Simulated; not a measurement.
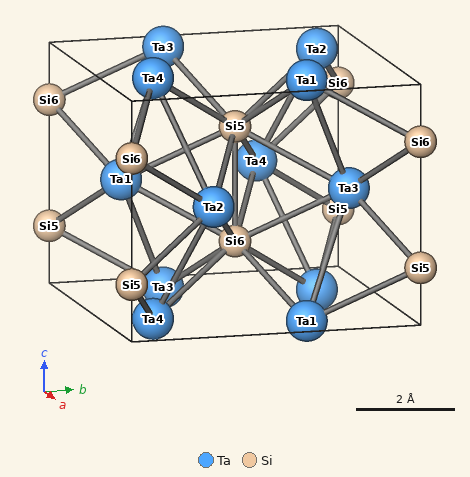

**Figure 1.** The input geometry (ball-and-stick view of the cell 2 times as large as that of the calculation, set on its symmetry axes, seen slightly off an axis; atoms are numbered from 1 in the order of the input). An atom can appear more than once, as a periodic image.

**Single-point calculation of Ta₂Si**

The run: single-point calculation of Ta₂Si (I4/m, 6 atoms in the cell). Method and program: DFT r2SCAN, scalar-relativistic, plane waves, PAW, no spin polarisation.

The structure derives from a Materials Project entry. It belongs to a series of runs on one base structure; here: mode 4 (110.2 1/cm) frozen in, largest displacement +0.075 A. Figures and captions count atoms from 1; the log counts them from 0 in places.

Input
```yaml
crystal:
  lattice:
    - [-3.0841136445, 3.0841136445, 2.5247022101]
    - [3.0841136445, -3.0841136445, 2.5247022101]
    - [3.0841136445, 3.0841136445, -2.5247022101]
  atoms:
    - { symbol: Ta, position: [0.6549867502, 0.8278177068, 0.4828044571] }
    - { symbol: Ta, position: [0.8278177068, 0.3450132498, 0.1728309566] }
    - { symbol: Ta, position: [0.3450132498, 0.1721822932, 0.5171955429] }
    - { symbol: Ta, position: [0.1721822932, 0.6549867502, 0.8271690434] }
    - { symbol: Si, position: [0.2381395425, 0.2381395425, 0.0] }
    - { symbol: Si, position: [0.7618604575, 0.7618604575, 0.0] }
basis:
  ecutwfc: 500
kpoints:
  mp_grid: { grid: [12, 12, 12] }
hamiltonian:
  xc: r2scan
scf:
  occupations: { method: gaussian, width: 0.15 }
output:
  forces: true
  stress: true
  eigenvalues: true
  write_density: true
  write_potential: true
  elf: true
  volumetric_format: npy
```

Command:
```bash
dft run input.yaml --threads 2 --pin off --max-ram 5120MiB --backend cpu --events-out ev --progress --plain --runs-dir out
```

Log
```
Engine: dft, x86_64-unknown-linux-gnu
Pseudopotentials: kind: paw
Pseudopotential: Ta, paw, valence charge 13, recommended cutoff 500 eV (meta_gga), Ta.paw
Pseudopotential: Si, paw, valence charge 4, recommended cutoff 500 eV (meta_gga), Si.paw
Functional definition: r2SCAN
  parameter k0 = 0.174
  parameter k1 = 0.065
  parameter a1 = 4.9479
  exchange = r2scan_x(k0 = k0, k1 = k1, a1 = a1)
  correlation = r2scan_c
Crystal: 6 atoms, lattice volume = 96.057 Å³
Basis set: ecut = 500 eV, 2441 PW (Γ), exchange–correlation on 160×160×160 points (64 copies of the dense FFT grid, shifted against one another)
Bands: 36, of which v1, the nominal top of the filled ones, is band 30 counted from 1 (29 counted from 0)
Symmetry: 8 space group operations
Space group: I4/m (ITA 87), of the structure as read, at distance tolerance 4.6e-5 Å
k-points: 242 of 1728
Non-local potential: Ta, projectors of the file, l = 0: 3, l = 1: 2, l = 2: 2, l = 3: 1
Non-local potential: Si, projectors of the file, l = 0: 2, l = 1: 2, l = 2: 2
PAW form: soft (Blöchl's): semilocal exchange-correlation on the pseudo side does not see the compensation charge
PAW frozen core: Ta, regenerated for the run's functional (the file was generated under x = pbe(κ = 0.804, μ = 0.2195149727645171), c = pbe(β = 0.06672455060314922))
PAW frozen core: Si, regenerated for the run's functional (the file was generated under x = pbe(κ = 0.804, μ = 0.2195149727645171), c = pbe(β = 0.06672455060314922))
PAW one-centre angular grid: Ta, 590 points (default); XC on 160 Gauss nodes
PAW one-centre angular grid: Si, 302 points (default); XC on 160 Gauss nodes
Initial density: superposition of atomic densities (neutral atoms: chi_scale 0, normalization atom), corrected by the library's trained network
Initial wavefunctions: pseudopotential atomic-orbital guess
Functional: x = r2scan, c = r2scan; τ floored in thin density (d = 2e-4 eV/Å³)
SCF iter   1: F=—  HF=-41058.896997 eV  |F-HF|=—  |Δ(HF+E_count)|=         —  Δρ=6.04e-3  dr2=2.58e-2  dr2_τ=1.00e-1  ethr=1.77e-3  ⟨swp⟩=5.4  Hψ=36990  notcnv=0
preconditioner: auto → Kerker (q_TF=auto, 2.522 Å⁻¹)  [metal: Δε(μ)=0.002 eV  Ē_g=5.779 eV  σ=0.150 eV  W_gap=0.01  n_scr=18 (ndim 8)  ℏωp=20.0 eV  f_vac=0.000  D(μ)=2.94/eV (n_scr^D=16)]
SCF iter   2: F=—  HF=-41058.985450 eV  |F-HF|=—  |Δ(HF+E_count)|=   8.85e-2  Δρ=4.14e-3  dr2=1.03e-2  dr2_τ=7.61e-4  ethr=4.31e-5  ⟨swp⟩=2.0  Hψ=16395  notcnv=0
SCF iter   3: F=—  HF=-41058.988212 eV  |F-HF|=—  |Δ(HF+E_count)|=   2.76e-3  Δρ=4.75e-4  dr2=2.18e-4  dr2_τ=1.26e-4  ethr=1.72e-5  ⟨swp⟩=2.0  Hψ=12058  notcnv=0
SCF iter   4: F=—  HF=-41058.988255 eV  |F-HF|=—  |Δ(HF+E_count)|=   4.24e-5  Δρ=1.52e-4  dr2=1.79e-5  dr2_τ=1.05e-6  ethr=3.64e-7  ⟨swp⟩=2.2  Hψ=13052  notcnv=0
SCF iter   5: F=—  HF=-41058.988255 eV  |F-HF|=—  |Δ(HF+E_count)|=   7.13e-7  Δρ=2.59e-5  dr2=6.49e-7  dr2_τ=1.23e-7  ethr=2.98e-8  ⟨swp⟩=2.1  Hψ=12485  notcnv=0
SCF iter   6: F=-41058.988256 eV  HF=-41058.988256 eV  |F-HF|=8.53e-9  |Δ(HF+E_count)|=   1.21e-7  Δρ=9.64e-6  dr2=6.56e-8  dr2_τ=4.29e-9  ethr=1.67e-10  ⟨swp⟩=14.1  Hψ=66677  notcnv=0
SCF 1 converged in 6 iterations: F = -41058.988256 eV  dr2 = 6.56e-8
  greatest PAW one-centre occupation: 0.998 electrons in one spin orbital (limit 2), on the Ta atom at site 3 (counted from 0), in its partial waves of l = 0
```

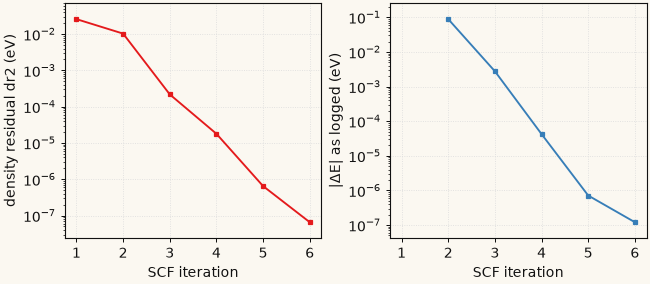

**Figure 2.** Convergence of the self-consistent field: density residual dr2 and size of the energy change against the SCF iteration. The residual falls at every step.

```
SCF converged after 6 iterations
Free energy (F): -41058.988256 eV
Harris-Foulkes:  -41058.988256 eV  (|F-HF|=8.53e-9)
Internal energy: -41058.955434 eV  (E = F + TS)
E sigma→0 (E₀):  -41058.971845 eV
Entropy (-TS):   -0.032822 eV (-5.470 meV/atom)
Fermi energy:    17.535800 eV
--- Per-component energies (eV) ---
  E_band       = -470.459372
  E_kinetic    = 1557.512005
  E_local      = -2483.732218  (includes V_loc(G=0)·N_el)
  E_nonlocal   = 107.021528
  E_hartree    = 891.754009
  E_xc         = -926.529939
  E_vxc        = -995.673786  (∫ρ·V_xc dr)
  E_paw        = -34731.373997  (= ΣΔE_a)
  E_vpaw       = -487.736519  (= ΣTr[D̂ρ^β])
  E_aug_tail   = 0.000323  (compensation charges beyond the density's cutoff)
  E_vtau       = 48.645763  (kinetic-family band-sum trace: ∫τ·v_τ [+ j·A + Jᵃ·Aᵃ] dr)
  E_ewald      = -5470.429157
  E_core_change = -3.177987  (= ΣΔE_core)
  E_smearing   = -0.032822  (= −TS)
  E_closure    = 0.000000  (closes the sum)
  Σ components = -41058.988256   (vs F -41058.988256, Δ=0.00e0)
--- Forces (eV/Å), atoms counted from 1 ---
  atom   1  Ta     0.57359276     0.35711256     0.00000000
  atom   2  Ta    -0.35711256     0.57359276     0.00000000
  atom   3  Ta    -0.57359276    -0.35711256     0.00000000
  atom   4  Ta     0.35711256    -0.57359276     0.00000000
  atom   5  Si    -0.00000000     0.00000000     0.11353223
  atom   6  Si    -0.00000000     0.00000000    -0.11353223
  max |Σ_I F_I| component: 5.55e-17 eV/Å
--- Stress (GPa, compression-positive) ---
       -0.115776       0.000000       0.000000
       -0.000000      -0.115776       0.000000
        0.000000      -0.000000       2.067986
  P = ⅓ Tr σ = 0.6121 GPa (6.121 kbar)
--- Band table (eV; the first three rows and the last of 242) ---
  k-point 0: bands = ["-52.1321", "-52.0878", "-52.0438", "-52.0438", "-18.1928", "-18.1924", "-18.1924", "-18.1464", "-18.1464", "-18.1334", "-18.0536", "-17.9645", "-17.8521", "-17.6014", "-17.5700", "-17.5700", "4.8201", "9.7558", "12.1612", "12.5303", "12.9509", "12.9509", "14.7779", "14.7779", "14.8697", "14.8697", "14.8723", "15.3663", "17.5145", "17.7997", "18.8497", "19.0178", "19.0178", "19.2248", "19.2248", "19.4252"]
  k-point 1: bands = ["-52.1310", "-52.0878", "-52.0449", "-52.0438", "-18.2180", "-18.1933", "-18.1730", "-18.1542", "-18.1466", "-18.1173", "-18.0491", "-17.9690", "-17.8421", "-17.6034", "-17.5804", "-17.5703", "4.8808", "9.7948", "11.9741", "12.1663", "13.1117", "13.3084", "14.7046", "14.7065", "14.7912", "14.8738", "14.9223", "15.3973", "17.3869", "17.8288", "18.6601", "18.7132", "18.9229", "19.3331", "19.6040", "19.7171"]
  k-point 2: bands = ["-52.1279", "-52.0878", "-52.0481", "-52.0437", "-18.2352", "-18.1942", "-18.1735", "-18.1628", "-18.1472", "-18.0819", "-18.0389", "-17.9806", "-17.8161", "-17.6094", "-17.6091", "-17.5711", "5.0553", "9.9067", "11.5209", "11.7779", "13.3886", "13.6043", "14.5215", "14.6271", "14.8438", "14.8685", "15.0242", "15.2936", "17.2239", "17.9201", "18.2896", "18.4134", "18.6745", "19.6463", "20.1009", "20.2693"]
  k-point 241: bands = ["-52.0828", "-52.0828", "-52.0711", "-52.0711", "-18.3695", "-18.3213", "-18.1804", "-18.0983", "-18.0983", "-18.0148", "-17.9278", "-17.8529", "-17.7070", "-17.7070", "-17.6796", "-17.6796", "6.9334", "9.9590", "10.8153", "10.8153", "11.4725", "13.7396", "13.7396", "14.0354", "15.1794", "16.0486", "16.1765", "16.3073", "16.4785", "16.4785", "17.6466", "18.0453", "18.3543", "18.3543", "20.3274", "21.1395"]
```

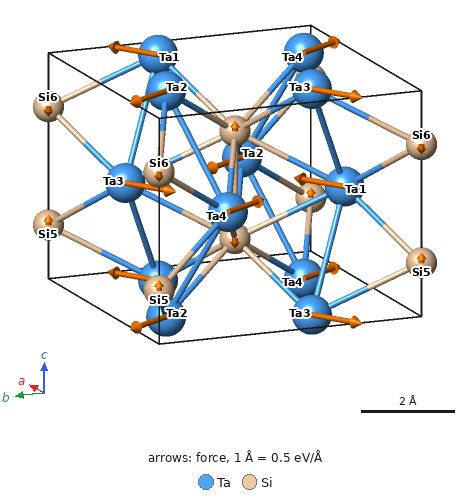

**Figure 3.** Forces on the atoms as orange arrows (ball-and-stick view of the cell 2 times as large as that of the calculation, set on its symmetry axes, seen at an oblique angle; atoms are numbered from 1 in the order of the input). The largest act on all 4 Ta atoms (0.68 eV/Å). The geometry is not a stationary point of this energy.

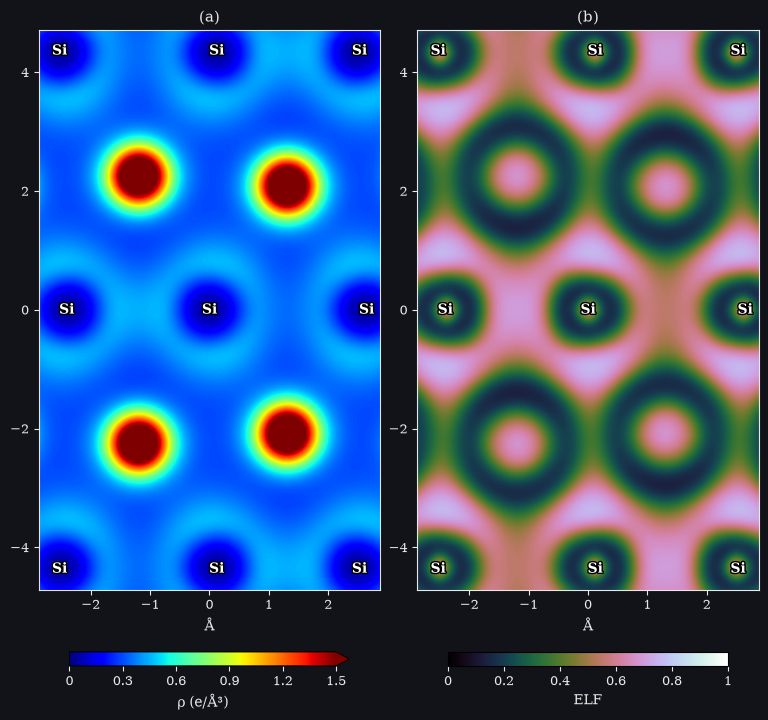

**Figure 4.** (a) valence pseudo-density; (b) ELF on the (110) plane of the conventional cell. Atoms in the plane: Si. Si–Si (2.40 Å): ρ at the midpoint is about 0.45 e/Å³, a local maximum along the line; the ELF peaks at about 0.70 between the atoms. Away from the nuclei the density in this plane falls to 0.29 e/Å³ at its lowest. The fields are those of the smooth PAW valence density.

Key numbers

```tsv
quantity	value
outcome	converged
space group (tolerance 0.01 Å)	I4/m (87)
electrons treated	60
free energy	−41058.9883 eV
Fermi energy	17.536 eV
gap on the k-point mesh	none (metallic)
pressure	0.61 GPa
largest force (length of the vector)	0.676 eV/Å
hardware	2 threads of Oxide Virtual Turin-like (Zen 5), 32 GiB of memory available, shared host
wall time	29 s (CPU time 55 s)
peak memory	1.2 GiB
```

Spin–orbit coupling is left out, which matters for Ta.
